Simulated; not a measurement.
## C₂H₁₀AlN: molecular dynamics (part 1 of 2)

System: C₂H₁₀AlN (Al(NHMe2)H3).
Method: RKS revPBE-d3bjatm/6-31G*.

The geometry comes from this level: r2SCAN-D4/def2-SVP. Figures and captions count atoms from 1; the log counts them from 0 in places.

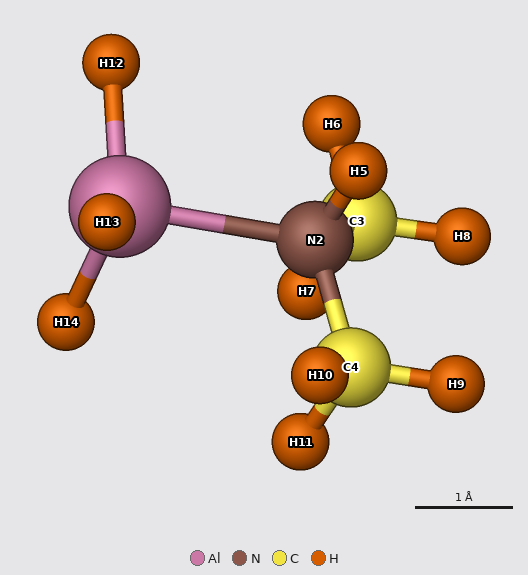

Fig. 1: The starting structure (ball-and-stick view, seen at a tilt; atoms are numbered from 1 in the order of the input). Sticks mark near contacts.

## Summary

```json
{"quantity": "outcome", "value": "finished"}
{"quantity": "mean temperature over the second half", "value": "412 K"}
{"quantity": "trajectory", "value": "15 steps, 30 fs"}
{"quantity": "ensemble", "value": "nvt_langevin"}
{"quantity": "temperature in the input", "value": "700 K"}
{"quantity": "time step", "value": "2 fs"}
{"quantity": "potential energy (last step)", "value": "−10320.5091 eV"}
{"quantity": "mean-field energy (last step)", "value": "−10319.8115 eV"}
{"quantity": "dispersion energy (last step)", "value": "−0.6977 eV"}
{"quantity": "SCF solution under orbital rotations (last step)", "value": "stable"}
{"quantity": "largest force (length of the vector) (last step)", "value": "4.227 eV/Å"}
{"quantity": "dipole moment (last step)", "value": "4.78 D"}
{"quantity": "hardware", "value": "4 threads of Arm Neoverse V2, 23 GiB of memory available, shared host"}
{"quantity": "wall time", "value": "15 s (CPU time 53 s)"}
{"quantity": "peak memory", "value": "0.38 GiB"}
```

So short a trajectory is not equilibrated. The logged temperature at the start can lie below the typed one, since it is counted over all degrees of freedom. The mean temperature stays far from the 700 K of the thermostat over the second half: the run isn't equilibrated.

## Input file
```yaml
crystal:
  periodic: [false, false, false]
  atoms:
    - {symbol: Al, position_ang: [0.158911, 0.306573, -1.798824]}
    - {symbol: N, position_ang: [0.170561, 0.314113, 0.264843]}
    - {symbol: C, position_ang: [0.957286, -0.808414, 0.806909]}
    - {symbol: C, position_ang: [-1.199518, 0.345931, 0.808160]}
    - {symbol: H, position_ang: [0.638510, 1.188852, 0.522156]}
    - {symbol: H, position_ang: [1.978641, -0.765997, 0.404315]}
    - {symbol: H, position_ang: [0.495149, -1.751445, 0.479351]}
    - {symbol: H, position_ang: [0.989579, -0.786719, 1.909889]}
    - {symbol: H, position_ang: [-1.198460, 0.396209, 1.910660]}
    - {symbol: H, position_ang: [-1.734664, 1.213199, 0.397237]}
    - {symbol: H, position_ang: [-1.724265, -0.566876, 0.489789]}
    - {symbol: H, position_ang: [1.741682, 0.320010, -2.084095]}
    - {symbol: H, position_ang: [-0.648084, 1.671755, -2.067845]}
    - {symbol: H, position_ang: [-0.625318, -1.077170, -2.042535]}
basis:
  gaussian: {orbitals: "6-31G*"}
hamiltonian: {xc: {name: revPBE}, dispersion: d3bjatm}
md: {timestep: 2 fs, n_steps: 15, ensemble: nvt_langevin, temperature: 700, initial_velocities: maxwell_boltzmann, friction: 0.01, seed: 220}
scf: {omitted_lower_state_checks: [starts]}
```

Command:
```bash
dft run in.yaml --threads 4 --pin off --events-out ev --progress --plain --max-ram 3916MiB
```

## What the program printed
```
Functional definition: revPBE
  name "revPBE"
  cite "Zhang & Yang, Phys. Rev. Lett. 80, 890 (1998) doi:10.1103/PhysRevLett.80.890"
  cite "Perdew, Burke & Ernzerhof, Phys. Rev. Lett. 77, 3865 (1996) doi:10.1103/PhysRevLett.77.3865"
  parameter kappa = 1.245
  parameter beta = 0.06672455060314922
  exchange = pbe_x(kappa = kappa, mu = beta*pi^2/3)
  correlation = pbe_c(beta = beta)
these checks for a lower state are left out or cut short: starts
1174 factors; their error is unknown
mean field evaluation 1: about -10314.3424 eV, gradient 5.2e1 eV
mean field evaluation 2: about -10307.0207 eV, gradient 7.6e1 eV
mean field evaluation 4: about -10320.8647 eV, gradient 4.4e0 eV
mean field evaluation 8: about -10320.8293 eV, gradient 6.0e-2 eV
mean field evaluation 16: about -10320.8293 eV, gradient 1.4e-5 eV
mean field -10320.82927828 eV, -379.2834802675 hartree, gradient 1.4e-5 eV, S^2 0.000000; 0 other end points of the search recorded, 0 dependent functions left out
the calculation of the forces begins
reference -10320.82933308 eV, -379.2834822812 hartree; 21, 21 occupied and 63, 63 virtual orbitals, 1174 factors
md step     0: t =     0.00 fs  T =   650.0 K  F+E_penalty+E_count = -10321.53992344 eV  E_kin = 1.176266 eV  (25 SCF iters)
these checks for a lower state are left out or cut short: starts, cluster_reference, orbital_swaps, neighbouring_geometries, increment
1174 factors; their error is unknown
mean field -10320.48887075 eV, -379.2709705213 hartree, gradient 9.5e-6 eV, S^2 0.000000; 0 other end points of the search recorded, 0 dependent functions left out
[... from here on the field's lines of each further geometry are left out, up to the last ...]
md step     1: t =     2.00 fs  T =   552.7 K  F+E_penalty+E_count = -10321.18807401 eV  E_kin = 1.000181 eV  (29 SCF iters, 5 dispersion substeps)
md step     2: t =     4.00 fs  T =   485.3 K  F+E_penalty+E_count = -10320.97413316 eV  E_kin = 0.878193 eV  (29 SCF iters, 5 dispersion substeps)
md step     3: t =     6.00 fs  T =   361.1 K  F+E_penalty+E_count = -10320.88820555 eV  E_kin = 0.653473 eV  (29 SCF iters, 5 dispersion substeps)
md step     4: t =     8.00 fs  T =   270.9 K  F+E_penalty+E_count = -10320.55380686 eV  E_kin = 0.490209 eV  (29 SCF iters, 5 dispersion substeps)
md step     5: t =    10.00 fs  T =   489.6 K  F+E_penalty+E_count = -10321.07344759 eV  E_kin = 0.886080 eV  (29 SCF iters, 5 dispersion substeps)
md step     6: t =    12.00 fs  T =   473.5 K  F+E_penalty+E_count = -10320.90349170 eV  E_kin = 0.856925 eV  (29 SCF iters, 5 dispersion substeps)
md step     7: t =    14.00 fs  T =   505.0 K  F+E_penalty+E_count = -10320.93438406 eV  E_kin = 0.913893 eV  (29 SCF iters, 5 dispersion substeps)
md step     8: t =    16.00 fs  T =   492.8 K  F+E_penalty+E_count = -10320.86333860 eV  E_kin = 0.891707 eV  (29 SCF iters, 5 dispersion substeps)
md step     9: t =    18.00 fs  T =   422.3 K  F+E_penalty+E_count = -10320.81011805 eV  E_kin = 0.764298 eV  (29 SCF iters, 5 dispersion substeps)
md step    10: t =    20.00 fs  T =   414.5 K  F+E_penalty+E_count = -10320.79901133 eV  E_kin = 0.750161 eV  (29 SCF iters, 5 dispersion substeps)
md step    11: t =    22.00 fs  T =   450.5 K  F+E_penalty+E_count = -10320.88759601 eV  E_kin = 0.815214 eV  (29 SCF iters, 5 dispersion substeps)
md step    12: t =    24.00 fs  T =   407.9 K  F+E_penalty+E_count = -10320.80511099 eV  E_kin = 0.738212 eV  (29 SCF iters, 5 dispersion substeps)
md step    13: t =    26.00 fs  T =   392.3 K  F+E_penalty+E_count = -10320.72951328 eV  E_kin = 0.709946 eV  (29 SCF iters, 5 dispersion substeps)
md step    14: t =    28.00 fs  T =   407.4 K  F+E_penalty+E_count = -10320.76701499 eV  E_kin = 0.737181 eV  (29 SCF iters, 5 dispersion substeps)
the calculation of the forces begins
reference -10319.81145032 eV, -379.2460757800 hartree; 21, 21 occupied and 63, 63 virtual orbitals, 1174 factors
these checks for a lower state are left out or cut short: starts
1174 factors; their error is unknown
mean field evaluation 128: about -10319.8114 eV, gradient 9.4e-6 eV
mean field -10319.81139599 eV, -379.2460737833 hartree, gradient 9.4e-6 eV, S^2 0.000000; 0 other end points of the search recorded, 0 dependent functions left out
the calculation of the forces begins
reference -10319.81145032 eV, -379.2460757800 hartree; 21, 21 occupied and 63, 63 virtual orbitals, 1174 factors
md step    15: t =    30.00 fs  T =   307.0 K  F+E_penalty+E_count = -10320.50907475 eV  E_kin = 0.555541 eV  (31 SCF iters, 5 dispersion substeps)
```

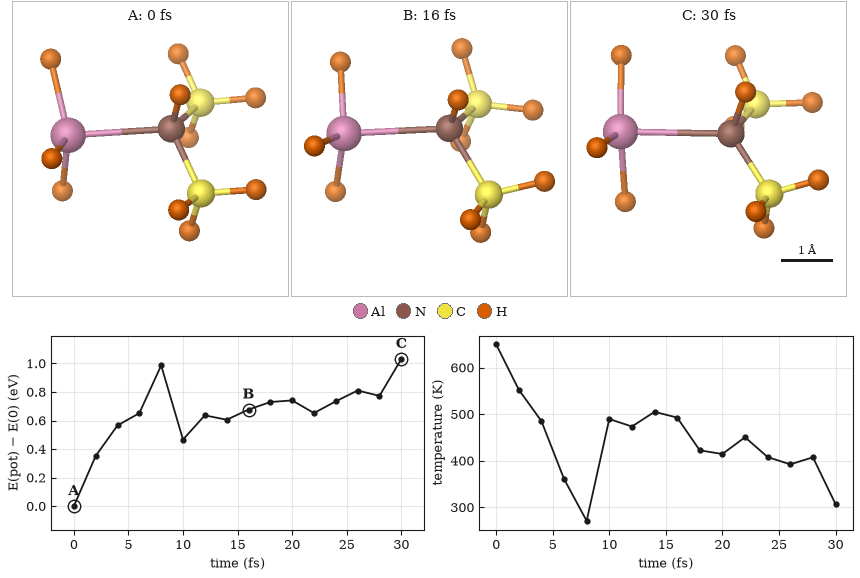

Fig. 2: Frames of the molecular dynamics (ball-and-stick, seen at a tilt) above the curves, on which the letters mark them. The trajectory kept here has 16 frames over 30 fs. The temperature starts at 650 K, ranges from 271 to 650 K and averages 412 K over the second half. The potential energy ends 1.031 eV above its first value. After an unweighted best fit of the last frame on the first, the root-mean-square displacement is 0.24 Å, and H13 has moved furthest (0.42 Å).

```
Total energy: -10320.50912909 eV, -379.2717150016 hartree
Atom 0 at     0.268737     0.362446    -1.986629 Å, force    -0.579442     0.528840     1.089092 eV/Å
Atom 1 at     0.158620     0.407779     0.225013 Å, force     3.624844     2.167745     0.174979 eV/Å
Atom 2 at     0.927485    -0.773206     0.645021 Å, force     0.303561    -1.042014     0.822498 eV/Å
Atom 3 at    -1.084534     0.486931     0.981429 Å, force     0.351106    -0.685153    -1.329228 eV/Å
Atom 4 at     0.866454     1.227080     0.592322 Å, force    -2.272473    -1.735009    -1.223525 eV/Å
Atom 5 at     1.924240    -0.804585     0.244949 Å, force     1.187325     1.068080     0.012359 eV/Å
Atom 6 at     0.636100    -1.684522     0.134699 Å, force    -1.412859    -0.596197     0.118401 eV/Å
Atom 7 at     0.952670    -0.899922     1.762888 Å, force    -0.074162    -0.078635    -0.638128 eV/Å
Atom 8 at    -0.855947     0.634203     1.979240 Å, force     0.562332    -0.439882     2.946805 eV/Å
Atom 9 at    -1.579740     1.390732     0.774909 Å, force    -1.362560     1.234805    -1.234796 eV/Å
Atom 10 at    -1.628591    -0.438502     0.792879 Å, force    -0.551409     0.048733     0.002698 eV/Å
Atom 11 at     1.856153     0.061665    -1.973378 Å, force    -0.039315    -0.168892    -0.265525 eV/Å
Atom 12 at    -0.273914     1.826169    -2.354680 Å, force     0.186272     0.287803    -0.169803 eV/Å
Atom 13 at    -0.993287    -0.621465    -1.986223 Å, force     0.076781    -0.590224    -0.305826 eV/Å
Dipole moment:     0.102127    -0.074932     0.986455 e Å
Checks for a lower state left out: starts
```

## Trajectory as extended XYZ (Å, eV, eV/Å), 15 of the 16 frames kept, from step=0 to step=15
```
14
Properties=species:S:1:pos:R:3:forces:R:3 step=0 time_fs=0.0 energy=-10321.53992 temperature=650.0
Al    0.1589    0.3066   -1.7988   -0.0144  -0.0280  -0.1559
N     0.1706    0.3141    0.2648    0.0828   0.1577  -0.1780
C     0.9573   -0.8084    0.8069    0.2314  -0.3421   0.1606
C    -1.1995    0.3459    0.8082   -0.4119   0.0041   0.1600
H     0.6385    1.1889    0.5222    0.0844   0.1572   0.0518
H     1.9786   -0.7660    0.4043    0.0351   0.0323  -0.0312
H     0.4951   -1.7514    0.4794   -0.0347  -0.0135  -0.0257
H     0.9896   -0.7867    1.9099   -0.0003   0.0032   0.0774
H    -1.1985    0.3962    1.9107    0.0036   0.0012   0.0773
H    -1.7347    1.2132    0.3972    0.0087   0.0474  -0.0291
H    -1.7243   -0.5669    0.4898    0.0070  -0.0352  -0.0255
H     1.7417    0.3200   -2.0841    0.1827   0.0063  -0.0260
H    -0.6481    1.6718   -2.0678   -0.0915   0.1584  -0.0258
H    -0.6253   -1.0772   -2.0425   -0.0829  -0.1491  -0.0300
14
Properties=species:S:1:pos:R:3:forces:R:3 step=1 time_fs=2.0 energy=-10321.18807 temperature=552.7
Al    0.1618    0.3122   -1.8011    0.2107   0.0331  -0.6096
N     0.1568    0.3190    0.2566    2.2083   1.8237   0.8204
C     0.9490   -0.8079    0.8031   -0.3052  -1.7187  -0.3791
C    -1.1880    0.3403    0.8373   -1.9431   1.2191   0.3572
H     0.7346    1.2187    0.5044   -1.4387  -1.5311  -0.3729
H     1.9753   -0.8402    0.4310    0.2346   0.5019  -0.2425
H     0.4996   -1.7764    0.4152    0.1301   0.8279   0.4995
H     0.9747   -0.8220    1.9036   -0.1705   0.0648   0.1051
H    -1.2646    0.4100    1.9941    0.5135  -0.3214  -1.4523
H    -1.7491    1.2925    0.4380    0.7889  -1.7507   0.4248
H    -1.6704   -0.6135    0.4637    0.0332   0.9456   0.4388
H     1.7769    0.2426   -2.1119   -0.2112   0.1091   0.1656
H    -0.6159    1.7033   -2.1799    0.0843  -0.1438   0.1668
H    -0.5956   -1.0833   -2.0979   -0.1350  -0.0596   0.0783
14
Properties=species:S:1:pos:R:3:forces:R:3 step=2 time_fs=4.0 energy=-10320.97413 temperature=485.3
Al    0.1670    0.3190   -1.8065    0.3390  -0.0083  -1.0223
N     0.1490    0.3312    0.2501    2.8940   1.2974   1.0706
C     0.9429   -0.8137    0.7956    0.2488  -1.8312  -0.4735
C    -1.1832    0.3386    0.8698   -1.7783   1.3004  -0.1590
H     0.7772    1.1953    0.4676   -1.6161  -1.1446  -0.1426
H     1.9943   -0.9128    0.4434   -0.3131   0.9364  -0.0816
H     0.5131   -1.7618    0.3586   -0.1563   0.5979   0.6442
H     0.9510   -0.8497    1.9062   -0.2324   0.0682  -0.2756
H    -1.3073    0.4085    2.0127    0.8699  -0.4217  -1.1841
H    -1.7281    1.2948    0.4896    0.5014  -1.6598   0.1986
H    -1.6173   -0.6224    0.4639   -0.3197   0.9608   0.5339
H     1.8072    0.1602   -2.1379   -0.5028   0.2503   0.3230
H    -0.5844    1.7310   -2.2865    0.2330  -0.4078   0.3718
H    -0.5689   -1.0869   -2.1610   -0.1676   0.0619   0.1967
```
